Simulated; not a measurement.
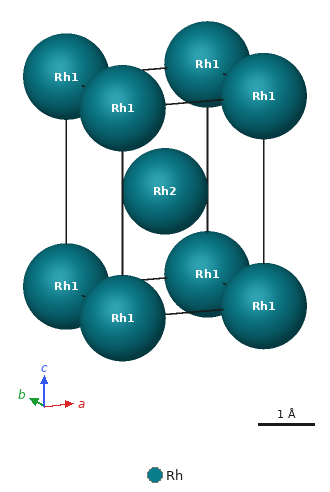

*The input geometry (spheres-only view of the reduced cell, seen slightly off an axis; atoms are numbered from 1 in the order of the input).*

## Single-point calculation, with input and output: Rh

The run: single-point calculation of Rh (2 atoms in the cell). Method and program: DFT PBE, scalar-relativistic, plane waves, PAW, no spin polarisation.

The structure derives from a Materials Project entry. It belongs to a series of runs on one base structure; here: band edges of the strained film's bulk. Figures and captions count atoms from 1; the log counts them from 0 in places.

The program's output
```
Engine: dft, aarch64-unknown-linux-gnu
Pseudopotentials: kind: paw
Pseudopotential: Rh, paw, valence charge 17, recommended cutoff 420 eV (normal), Rh.paw
Functional definition: PBE
  parameter kappa = 0.804
  parameter beta = 0.06672455060314922
  exchange = pbe_x(kappa = kappa, mu = beta*pi^2/3)
  correlation = pbe_c(beta = beta)
Crystal: 2 atoms, lattice volume = 28.411 Å³
Basis set: ecut = 420 eV, 561 PW (Γ), exchange–correlation on 54×54×40 points (8 copies of the dense FFT grid, shifted against one another)
Bands: 21, of which v1, the nominal top of the filled ones, is band 17 counted from 1 (16 counted from 0)
Symmetry: 16 space group operations
Space group: I4/mmm (ITA 139), of the structure as read, at distance tolerance 3.1e-5 Å
k-points: 250 of 1458
Non-local potential: Rh, projectors of the file, l = 0: 3, l = 1: 2, l = 2: 2, l = 3: 1
PAW form: soft (Blöchl's): semilocal exchange-correlation on the pseudo side does not see the compensation charge
PAW one-centre angular grid: Rh, 590 points (default); XC on 64 Gauss nodes
Initial density: superposition of atomic densities (neutral atoms: chi_scale 0, normalization atom), corrected by the library's trained network
Initial wavefunctions: pseudopotential atomic-orbital guess
Functional: x = pbe(κ = 0.804, μ = 0.2195149727645171), c = pbe(β = 0.06672455060314922)
SCF iter   1: F=—  HF=-12805.775678 eV  |F-HF|=—  |Δ(HF+E_count)|=         —  Δρ=2.73e-3  dr2=4.31e-4  ethr=1.77e-3  ⟨swp⟩=4.7  Hψ=20243  notcnv=0
preconditioner: auto → none  [metal: Δε(μ)=0.045 eV  Ē_g=7.306 eV  σ=0.100 eV  W_gap=0.25  n_scr=6 (ndim 8)  ℏωp=29.6 eV  f_vac=0.000  D(μ)=2.68/eV (n_scr^D=36)  sad-step TF]
SCF iter   2: F=—  HF=-12805.777236 eV  |F-HF|=—  |Δ(HF+E_count)|=   1.56e-3  Δρ=1.52e-3  dr2=1.30e-4  ethr=1.27e-6  ⟨swp⟩=2.4  Hψ=11844  notcnv=0
SCF iter   3: F=—  HF=-12805.777345 eV  |F-HF|=—  |Δ(HF+E_count)|=   1.09e-4  Δρ=3.47e-4  dr2=3.02e-5  ethr=3.82e-7  ⟨swp⟩=2.0  Hψ=7439  notcnv=0
SCF iter   4: F=—  HF=-12805.777337 eV  |F-HF|=—  |Δ(HF+E_count)|=   7.79e-6  Δρ=1.05e-4  dr2=1.89e-6  ethr=8.89e-8  ⟨swp⟩=2.1  Hψ=7345  notcnv=0
SCF iter   5: F=—  HF=-12805.777335 eV  |F-HF|=—  |Δ(HF+E_count)|=   2.08e-6  Δρ=2.74e-5  dr2=1.58e-7  ethr=5.55e-9  ⟨swp⟩=2.0  Hψ=7387  notcnv=0
SCF iter   6: F=-12805.777335 eV  HF=-12805.777335 eV  |F-HF|=1.98e-8  |Δ(HF+E_count)|=   3.88e-8  Δρ=1.08e-5  dr2=2.73e-8  ethr=2.94e-10  ⟨swp⟩=4.3  Hψ=16505  notcnv=0
SCF 1 converged in 6 iterations: F = -12805.777335 eV  dr2 = 2.73e-8
  greatest PAW one-centre occupation: 1.000 electrons in one spin orbital (limit 2), on the Rh atom at site 1 (counted from 0), in its partial waves of l = 0
```

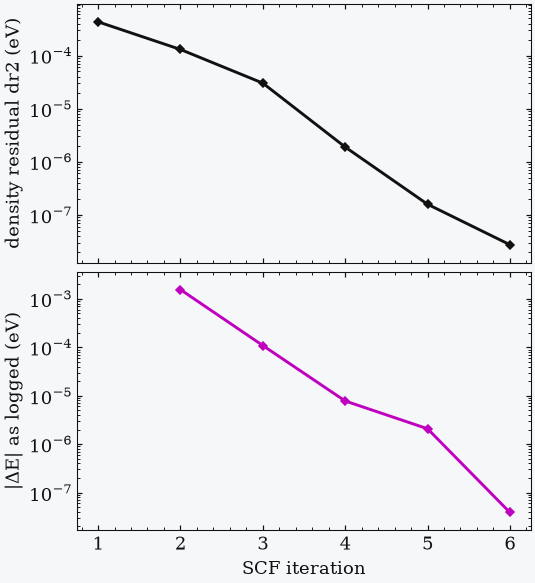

*Convergence of the self-consistent field: density residual dr2 and size of the energy change against the SCF iteration.*

The residual falls at every step.

```
SCF converged after 6 iterations
Free energy (F): -12805.777335 eV
Harris-Foulkes:  -12805.777335 eV  (|F-HF|=1.98e-8)
Internal energy: -12805.763946 eV  (E = F + TS)
E sigma→0 (E₀):  -12805.770640 eV
Entropy (-TS):   -0.013389 eV (-6.694 meV/atom)
Fermi energy:    21.461315 eV
--- Per-component energies (eV) ---
  E_band       = -197.777833
  E_kinetic    = 1144.837159
  E_local      = -3206.336134  (includes V_loc(G=0)·N_el)
  E_nonlocal   = 709.062507
  E_hartree    = 1126.491415
  E_xc         = -443.226130
  E_vxc        = -556.357311  (∫ρ·V_xc dr)
  E_paw        = -7173.674060  (= ΣΔE_a)
  E_vpaw       = -541.978985  (= ΣTr[D̂ρ^β])
  E_aug_tail   = 0.001726  (compensation charges beyond the density's cutoff)
  E_ewald      = -4962.920429
  E_smearing   = -0.013389  (= −TS)
  E_closure    = -0.000000  (closes the sum)
  Σ components = -12805.777335   (vs F -12805.777335, Δ=0.00e0)
--- Forces (eV/Å), atoms counted from 1 ---
  atom   1  Rh     0.00000000     0.00000000     0.00000000
  atom   2  Rh    -0.00000000    -0.00000000    -0.00000000
  max |Σ_I F_I| component: 8.68e-30 eV/Å
--- Stress (GPa, compression-positive) ---
       -4.189002       0.000000       0.000000
       -0.000000      -4.189002       0.000000
        0.000000       0.000000      -0.009855
  P = ⅓ Tr σ = -2.7960 GPa (-27.960 kbar)
--- Band table (eV; the first three rows and the last of 250) ---
  k-point 0: bands = ["-57.3170", "-57.1892", "-25.4437", "-25.0651", "-25.0492", "-24.8285", "-24.8285", "-24.8173", "13.7439", "15.4510", "15.8125", "18.4791", "18.4791", "18.6633", "20.4052", "20.6296", "21.9759", "22.3115", "22.4717", "24.5663", "33.1485"]
  k-point 1: bands = ["-57.3129", "-57.1892", "-25.4320", "-25.0660", "-25.0614", "-24.8373", "-24.8363", "-24.8363", "13.9090", "15.5670", "15.9155", "18.5529", "18.5603", "18.5603", "20.4475", "20.5201", "21.7130", "21.8260", "22.3120", "25.4202", "33.0523"]
  k-point 2: bands = ["-57.3012", "-57.1891", "-25.3985", "-25.0963", "-25.0683", "-24.8946", "-24.8587", "-24.8587", "14.3842", "15.8903", "16.2225", "18.2468", "18.8016", "18.8016", "20.2231", "20.5000", "20.5707", "21.4119", "22.3131", "26.9108", "32.7883"]
  k-point 249: bands = ["-57.2319", "-57.2183", "-25.2877", "-25.2539", "-25.0984", "-25.0462", "-24.9353", "-24.9076", "17.0225", "17.3280", "17.7131", "17.7223", "17.9914", "18.4025", "19.5796", "19.8199", "20.0465", "20.4888", "23.3243", "24.3325", "34.7002"]
```

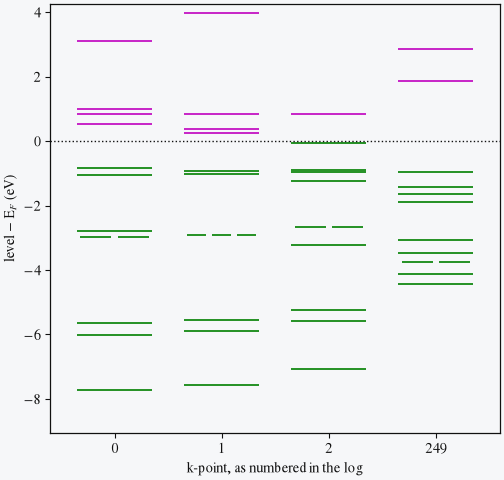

*Kohn–Sham levels near the Fermi level (dotted) at the few k-points that the log prints; levels within 0.02 eV of each other stand side by side.*

The system is metallic on the full mesh.

This output came from the following input.

Input file
```yaml
crystal:
  lattice:
    - [3.8679403904, 0.0, 0.0]
    - [0.0, 3.8679403904, 0.0]
    - [-1.9339701952, 0.0, 1.8989796758]
  atoms:
    - { symbol: Rh, position: [0.0, 0.0, 0.0] }
    - { symbol: Rh, position: [0.5, 0.5, 0.0] }
basis:
  ecutwfc: 420
kpoints:
  mp_grid: { grid: [9, 9, 18] }
hamiltonian:
  xc: pbe
scf:
  occupations: { method: gaussian, width: 0.1 }
output:
  forces: true
  stress: true
  eigenvalues: true
```

Command:
```bash
dft run input.yaml --threads 4 --pin off --max-ram 8192MiB --backend cpu --events-out ev --progress --plain --runs-dir out
```

Key numbers

| quantity | value |
| --- | --- |
| outcome | converged |
| space group (tolerance 0.01 Å) | I4/mmm (139) |
| electrons treated | 34 |
| free energy | −12805.7773 eV |
| Fermi energy | 21.461 eV |
| gap on the k-point mesh | none (metallic) |
| pressure | −2.80 GPa |
| largest force (length of the vector) | under 0.001 eV/Å |
| hardware | 4 threads of Arm Neoverse V1, 24 GiB of memory available, shared host |
| wall time | 1.9 s (CPU time 7.1 s) |
| peak memory | 0.4 GiB |
